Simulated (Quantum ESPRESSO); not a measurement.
# Electron bands of WS₂

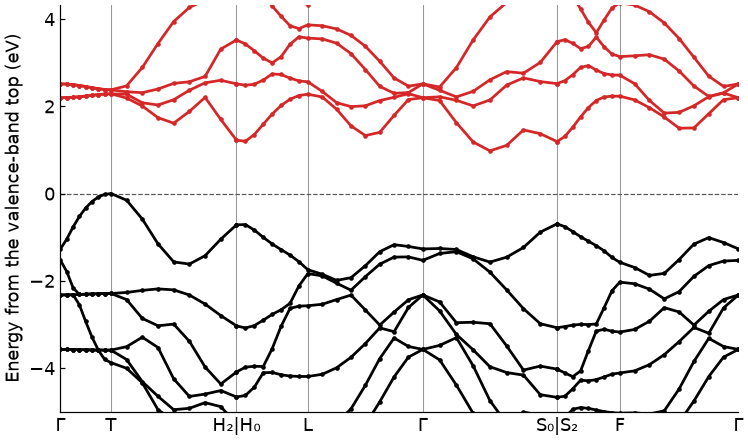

Tungstenite (WS₂), trigonal, space group R3m (No. 160), a = 3.158 Å and c = 18.490 Å. These bands were taken from a PBEsol calculation by Quantum ESPRESSO (a plane-wave cutoff of 844 eV). Dots are the computed points. Zero is the top of the valence band.

Along this path the valence-band top lies at T and the conduction-band bottom between Γ and S₀ (about 50 % of the way from Γ). The gap between them is 0.98 eV and indirect; the smallest vertical gap is 1.89 eV, at S₀. PBEsol as a rule gives too small a gap, so the measured one is probably larger. No spin–orbit coupling is included, which for W changes the bands noticeably.

```
point  highest filled (eV)  lowest empty (eV)  difference (eV)
    Γ                −1.27               2.20             3.47
    T                 0.00               2.29             2.29
   H₂                −0.72               1.22             1.94
   H₀                −0.72               1.22             1.94
    L                −1.75               2.28             4.02
   S₀                −0.70               1.19             1.89
   S₂                −0.70               1.19             1.89
    F                −1.58               2.23             3.81
```

Measured cost of this study's runs, whether or not they are used above (Quantum ESPRESSO's pw.x, PBEsol, WS2, 3 atoms, cutoff 62 Ry), all on 4 MPI ranks of Arm Neoverse V1, shared host:

| run | k-mesh | wall time |
| --- | --- | --- |
| SCF | 8×8×8 | 50 s |
| bands at fixed density | – | 14 s |

Each time is that of one step. Some steps read the files of earlier runs, which need not all be listed here.

[This study's Quantum ESPRESSO runs used version 7.5.]
